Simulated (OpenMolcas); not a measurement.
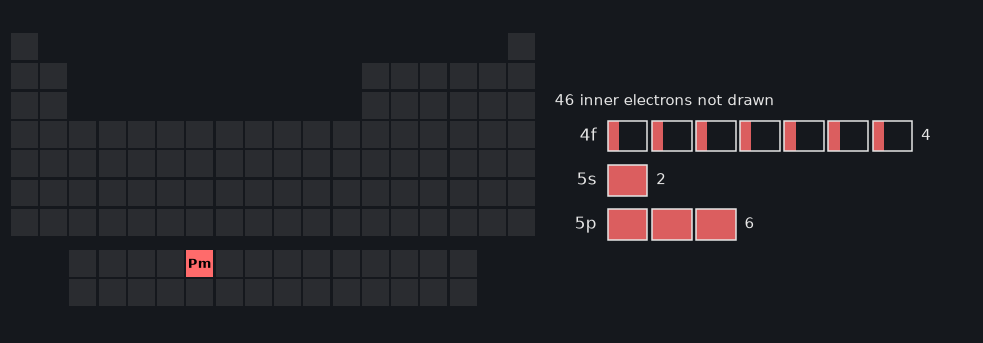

Left, the place of promethium in the periodic table; right, the outer shells of the leading configuration of the lowest level: a box for each of the 2l + 1 orbitals, shaded by the share of the shell that is filled, with the electron count at the right.

**Multiconfigurational calculation: Pm³⁺ (part 1 of 2)**

- system: Pm³⁺, among 8 point charges of −2 e at 2.55 Å, hexagonal bipyramid (D6h), axial distortion 0.87, whose field is part of the energies.
- method: state-averaged CASSCF, active space 4 electrons in the shell 4f, basis ANO-RCC-VDZP, DKH2 scalar Hamiltonian, spin-orbit coupling by RASSI with atomic mean-field integrals (OpenMolcas)

## Summary

```tsv
quantity	value
outcome	converged
energy of the lowest spin-free term	−10021.23540 hartree
energy of the lowest spin-orbit level	−10021.25515 hartree
largest spread among components of a term	0.4 cm⁻¹
hardware	1 thread of Arm Neoverse V1, 24 GiB of memory available, shared host
wall time	77 s
```

## Remarks

Without dynamic correlation the splittings between terms come out too large, often by 20 to 50 %. Caveats: high states of lower spin left out of the spin-orbit mixing; point charges have no covalency; spin-free states above about 40,000 cm⁻¹ are left out of the spin-orbit step.

## The input
```
&GATEWAY
Coord
1

Pm 0.0 0.0 0.0
Basis=ANO-RCC-VDZP
Group=XYZ
NoMove
AngMom=0.0 0.0 0.0
AMFI
XField
4 Angstrom 0
2.550000 0.000000 0.000000 -2.000000
1.275000 2.208365 0.000000 -2.000000
1.275000 -2.208365 0.000000 -2.000000
0.000000 0.000000 2.218500 -2.000000
&SEWARD
&RASSCF
FileOrb=start.orb
Symmetry=1
Spin=5
nActEl=4 0 0
Inactive=15 12
Ras2=0 7
CIRoot=35 35 1
SDav=35
CIMx=300
Iter=120 100
PrWF=0.3
OrbListing=Nothing
MaxOrb=0
>>> COPY $Project.JobIph JOB001
&RASSCF
FileOrb=start.orb
Symmetry=1
Spin=3
nActEl=4 0 0
Inactive=15 12
Ras2=0 7
CIRoot=162 162 1
SDav=210
CIMx=300
Iter=120 100
PrWF=0.3
OrbListing=Nothing
MaxOrb=0
CIOnly
>>> COPY $Project.JobIph JOB002
&RASSCF
FileOrb=start.orb
Symmetry=1
Spin=1
nActEl=4 0 0
Inactive=15 12
Ras2=0 7
CIRoot=162 162 1
SDav=196
CIMx=300
Iter=120 100
PrWF=0.3
OrbListing=Nothing
MaxOrb=0
CIOnly
>>> COPY $Project.JobIph JOB003
&RASSI
NrOfJobIphs=3 33 106 31
1 2 3 4 5 6 7 8 9 10 11 12 13 14 15 16 17 18 19 20 21 22 23 24 25 26 27
28 29 30 31 32 33
1 2 3 4 5 6 7 8 9 10 11 12 13 14 15 16 17 18 19 20 21 22 23 24 25 26 27
28 29 30 31 32 33 34 35 36 37 38 39 40 41 42 43 44 45 46 47 48 49 50 51
52 53 54 55 56 57 58 59 60 61 62 63 64 65 66 67 68 69 70 71 72 73 74 75
76 77 78 79 80 81 82 83 84 85 86 87 88 89 90 91 92 93 94 95 96 97 98 99
100 101 102 103 104 105 106
1 2 3 4 5 6 7 8 9 10 11 12 13 14 15 16 17 18 19 20 21 22 23 24 25 26 27
28 29 30 31
IphNames
JOB001
JOB002
JOB003
EJob
SpinOrbit
DIPRint=1.0
SOCoupling=1000.0
Subsets=2
Property=9
'ANGMOM' 1 'ANGMOM' 2 'ANGMOM' 3 'MLTPL  1' 1 'MLTPL  1' 2 'MLTPL  1' 3
'AMFI' 1 'AMFI' 2 'AMFI' 3
SOProperty=3
'ANGMOM' 1 'ANGMOM' 2 'ANGMOM' 3
```

The file start.orb holds starting orbitals from an earlier step. A driver script formed the levels outside the program, from RASSI's spin-orbit matrix and the active-space energies, averaged over the components of each term or state.

Run as:
```bash
OMP_NUM_THREADS=1 MOLCAS_MEM=2252 MOLCAS_PROJECT=a pymolcas a.inp > a.log  # once for each step of the input, in one work folder
```

## The program's output (extracts)
```
--- SEWARD ---
Basis set label: PM.ANO-RCC...7S6P4D2F1G.

      Electronic valence basis set:
      ------------------
      Associated Effective Charge  61.000000 au
      Associated Actual Charge     61.000000 au
      Nuclear Model: Point charge

      Shell  nPrim  nBasis  Cartesian Spherical Contaminant
         s      25       7        X
         p      22       6        X
         d      15       4                 X
         f      11       2                 X
         g       4       1                 X
                  Relativistic Douglas-Kroll-Hess integrals:
                    - DKH order of Hamiltonian: 2
                    - DKH order of Properties : 0
                  Atomic mean-field integrals
--- RASSCF ---
Wave function specifications:
      -----------------------------

      Number of closed shell electrons          54
      Number of electrons in active shells       4
      Max number of holes in RAS1 space          0
      Max nr of electrons in RAS3 space          0
      Number of inactive orbitals               27
      Number of active orbitals                  7
      Number of secondary orbitals              34
      Spin quantum number                      2.0
      State symmetry                             1
Orbital specifications:
      -----------------------

      Symmetry species                           1   2
                                                ag  au
      Frozen orbitals                            0   0
      Inactive orbitals                         15  12
      Active orbitals                            0   7
      RAS1 orbitals                              0   0
      RAS2 orbitals                              0   7
      RAS3 orbitals                              0   0
      Secondary orbitals                        21  13
      Deleted orbitals                           0   0
      Number of basis functions                 36  32
      Number of CSFs                            35
      Number of root(s) required                35
      Iter CI   SX   CI       RASSCF       Energy    max ROT     max BLB   max BLB  Level Ln srch  Step   QN
          iter iter root      energy       change     param      element    value   shift minimum  type update
 Nr of preliminary CI iterations:   1
      Total energies have been shifted. Add               -10000.00 au
        1   1   11    0   -21.01937488    0.00E+00  -9.18E-02   12  25 2 -2.94E-01*  0.38   0.00    SX    NO
        2   1   11    0   -21.14838411   -1.29E-01* -3.82E-02   11  19 1 -1.06E-01*  0.74   0.00    SX    NO
        3   1   10    0   -21.16361332   -1.52E-02* -8.26E-03    8  24 2  2.86E-02*  0.63   0.00    SX    NO
        4   1   10    0   -21.16503086   -1.42E-03* -4.17E-03   13  21 1 -9.86E-03*  0.67   0.00    SX    NO
        5   1    9    0   -21.16521430   -1.83E-04*  8.53E-04   10  20 2  3.60E-03*  0.66   0.85    QN   YES
        6   1    8    0   -21.16524119   -2.69E-05*  7.10E-04   12  22 2  1.47E-03*  0.66   1.39    QN   YES
        7   1    6    0   -21.16524559   -4.39E-06*  1.59E-04   12  25 2  3.39E-04*  0.66   1.13    QN   YES
        8   1    6    0   -21.16524582   -2.33E-07*  5.59E-05   12  25 2  1.63E-04*  0.66   1.35    QN   YES
        9   1    5    0   -21.16524585   -3.31E-08*  9.29E-06   11  21 2 -2.68E-05   0.66   1.13    QN   YES
       10   1    4    0   -21.16524585   -1.39E-09  -3.83E-06   11  21 2 -8.12E-06   0.66   1.20    QN   YES
      Convergence after 10 iterations
       11   1    4    0   -21.16524585   -1.16E-10  -3.83E-06   12  22 2  3.52E-06   0.66   1.20    QN   YES
      Natural orbitals and occupation numbers for root  1
      sym 2:   0.677782   0.739012   0.421503   0.785117   0.572817   0.475871   0.327898
      Natural orbitals and occupation numbers for root  2
      sym 2:   0.678982   0.727012   0.565678   0.478057   0.434292   0.794931   0.321047
      Natural orbitals and occupation numbers for root  3
      sym 2:   0.583996   0.581856   0.999994   0.006041   0.993959   0.416004   0.418150
::    RASSCF root number  1 Total energy: -10021.23540366
::    RASSCF root number  2 Total energy: -10021.23540366
::    RASSCF root number  3 Total energy: -10021.23534114
::    RASSCF root number  4 Total energy: -10021.23534114
::    RASSCF root number  5 Total energy: -10021.23501901
::    RASSCF root number  6 Total energy: -10021.23445770
::    RASSCF root number  7 Total energy: -10021.23413813
::    RASSCF root number  8 Total energy: -10021.23413813
::    RASSCF root number  9 Total energy: -10021.23384002
::    RASSCF root number 10 Total energy: -10021.23384002
::    RASSCF root number 11 Total energy: -10021.23379329
::    RASSCF root number 12 Total energy: -10021.23318571
::    RASSCF root number 13 Total energy: -10021.23315163
::    RASSCF root number 14 Total energy: -10021.16647637
::    RASSCF root number 15 Total energy: -10021.16647637
::    RASSCF root number 16 Total energy: -10021.16540004
::    RASSCF root number 17 Total energy: -10021.16512899
::    RASSCF root number 18 Total energy: -10021.16512899
::    RASSCF root number 19 Total energy: -10021.16490505
::    RASSCF root number 20 Total energy: -10021.16461753
::    RASSCF root number 21 Total energy: -10021.16398450
::    RASSCF root number 22 Total energy: -10021.12729974
::    RASSCF root number 23 Total energy: -10021.12696821
::    RASSCF root number 24 Total energy: -10021.12696821
::    RASSCF root number 25 Total energy: -10021.12651555
::    RASSCF root number 26 Total energy: -10021.12651555
::    RASSCF root number 27 Total energy: -10021.12460982
::    RASSCF root number 28 Total energy: -10021.12460981
::    RASSCF root number 29 Total energy: -10021.12412020
::    RASSCF root number 30 Total energy: -10021.12377203
--- RASSCF ---
Wave function specifications:
      -----------------------------

      Number of closed shell electrons          54
      Number of electrons in active shells       4
      Max number of holes in RAS1 space          0
      Max nr of electrons in RAS3 space          0
      Number of inactive orbitals               27
      Number of active orbitals                  7
      Number of secondary orbitals              34
      Spin quantum number                      1.0
      State symmetry                             1
Orbital specifications:
      -----------------------

      Symmetry species                           1   2
                                                ag  au
      Frozen orbitals                            0   0
      Inactive orbitals                         15  12
      Active orbitals                            0   7
      RAS1 orbitals                              0   0
      RAS2 orbitals                              0   7
      RAS3 orbitals                              0   0
      Secondary orbitals                        21  13
      Deleted orbitals                           0   0
      Number of basis functions                 36  32
      Number of CSFs                           210
      Number of root(s) required               162
      Iter CI   SX   CI       RASSCF       Energy    max ROT     max BLB   max BLB  Level Ln srch  Step   QN
          iter iter root      energy       change     param      element    value   shift minimum  type update
 Nr of preliminary CI iterations:   1
        1   1    0    0-10021.07119983    0.00E+00   0.00E+00   14  27 2 -7.78E-03*  0.00   0.00    SX    NO
      Natural orbitals and occupation numbers for root  1
      sym 2:   0.601770   0.599167   0.540737   0.547346   0.540163   0.599211   0.571606
      Natural orbitals and occupation numbers for root  2
      sym 2:   0.601770   0.599212   0.540163   0.547346   0.540737   0.599167   0.571606
      Natural orbitals and occupation numbers for root  3
      sym 2:   0.549466   0.593363   0.614159   0.514922   0.614159   0.593363   0.520567
::    RASSCF root number  1 Total energy: -10021.15226477
::    RASSCF root number  2 Total energy: -10021.15226477
::    RASSCF root number  3 Total energy: -10021.15219881
::    RASSCF root number  4 Total energy: -10021.15213972
::    RASSCF root number  5 Total energy: -10021.15213972
::    RASSCF root number  6 Total energy: -10021.15199512
::    RASSCF root number  7 Total energy: -10021.15199512
::    RASSCF root number  8 Total energy: -10021.15184090
::    RASSCF root number  9 Total energy: -10021.15183732
::    RASSCF root number 10 Total energy: -10021.15183428
::    RASSCF root number 11 Total energy: -10021.15181343
::    RASSCF root number 12 Total energy: -10021.15172840
::    RASSCF root number 13 Total energy: -10021.15172840
::    RASSCF root number 14 Total energy: -10021.15172293
::    RASSCF root number 15 Total energy: -10021.15172293
::    RASSCF root number 16 Total energy: -10021.13038110
::    RASSCF root number 17 Total energy: -10021.13038110
::    RASSCF root number 18 Total energy: -10021.13033333
::    RASSCF root number 19 Total energy: -10021.13017811
::    RASSCF root number 20 Total energy: -10021.12926807
::    RASSCF root number 21 Total energy: -10021.12926807
::    RASSCF root number 22 Total energy: -10021.12825824
::    RASSCF root number 23 Total energy: -10021.12825824
::    RASSCF root number 24 Total energy: -10021.12779193
::    RASSCF root number 25 Total energy: -10021.12756428
::    RASSCF root number 26 Total energy: -10021.12756428
::    RASSCF root number 27 Total energy: -10021.12147973
::    RASSCF root number 28 Total energy: -10021.12142127
::    RASSCF root number 29 Total energy: -10021.12133942
::    RASSCF root number 30 Total energy: -10021.12133942
--- RASSCF ---
Wave function specifications:
      -----------------------------

      Number of closed shell electrons          54
      Number of electrons in active shells       4
      Max number of holes in RAS1 space          0
      Max nr of electrons in RAS3 space          0
      Number of inactive orbitals               27
      Number of active orbitals                  7
      Number of secondary orbitals              34
      Spin quantum number                      0.0
      State symmetry                             1
Orbital specifications:
      -----------------------

      Symmetry species                           1   2
                                                ag  au
      Frozen orbitals                            0   0
      Inactive orbitals                         15  12
      Active orbitals                            0   7
      RAS1 orbitals                              0   0
      RAS2 orbitals                              0   7
      RAS3 orbitals                              0   0
      Secondary orbitals                        21  13
      Deleted orbitals                           0   0
      Number of basis functions                 36  32
      Number of CSFs                           196
      Number of root(s) required               162
      Iter CI   SX   CI       RASSCF       Energy    max ROT     max BLB   max BLB  Level Ln srch  Step   QN
          iter iter root      energy       change     param      element    value   shift minimum  type update
 Nr of preliminary CI iterations:   1
        1   1    0    0-10021.00143258    0.00E+00   0.00E+00   14  27 2 -1.31E-02*  0.00   0.00    SX    NO
      Natural orbitals and occupation numbers for root  1
      sym 2:   0.821446   0.492439   0.732831   0.642612   0.814122   0.262282   0.234269
      Natural orbitals and occupation numbers for root  2
      sym 2:   0.827813   0.540371   0.805329   0.248141   0.735433   0.608821   0.234092
      Natural orbitals and occupation numbers for root  3
      sym 2:   0.860157   0.517559   0.780943   0.391516   0.780941   0.517560   0.151324
::    RASSCF root number  1 Total energy: -10021.10187329
::    RASSCF root number  2 Total energy: -10021.10187329
::    RASSCF root number  3 Total energy: -10021.10186676
::    RASSCF root number  4 Total energy: -10021.10182868
::    RASSCF root number  5 Total energy: -10021.10182868
::    RASSCF root number  6 Total energy: -10021.10169818
::    RASSCF root number  7 Total energy: -10021.10163343
::    RASSCF root number  8 Total energy: -10021.10163343
::    RASSCF root number  9 Total energy: -10021.10160318
::    RASSCF root number 10 Total energy: -10021.10141653
::    RASSCF root number 11 Total energy: -10021.10141653
::    RASSCF root number 12 Total energy: -10021.10137241
::    RASSCF root number 13 Total energy: -10021.10133205
::    RASSCF root number 14 Total energy: -10021.10133205
::    RASSCF root number 15 Total energy: -10021.10123076
::    RASSCF root number 16 Total energy: -10021.10123076
::    RASSCF root number 17 Total energy: -10021.10120261
::    RASSCF root number 18 Total energy: -10021.08702020
::    RASSCF root number 19 Total energy: -10021.08661071
::    RASSCF root number 20 Total energy: -10021.08661071
::    RASSCF root number 21 Total energy: -10021.08630974
::    RASSCF root number 22 Total energy: -10021.08630974
::    RASSCF root number 23 Total energy: -10021.07745069
::    RASSCF root number 24 Total energy: -10021.07725414
::    RASSCF root number 25 Total energy: -10021.07627228
::    RASSCF root number 26 Total energy: -10021.07627228
::    RASSCF root number 27 Total energy: -10021.07381883
::    RASSCF root number 28 Total energy: -10021.07381882
::    RASSCF root number 29 Total energy: -10021.07323557
::    RASSCF root number 30 Total energy: -10021.07323557
```

(Continued in part 2.)
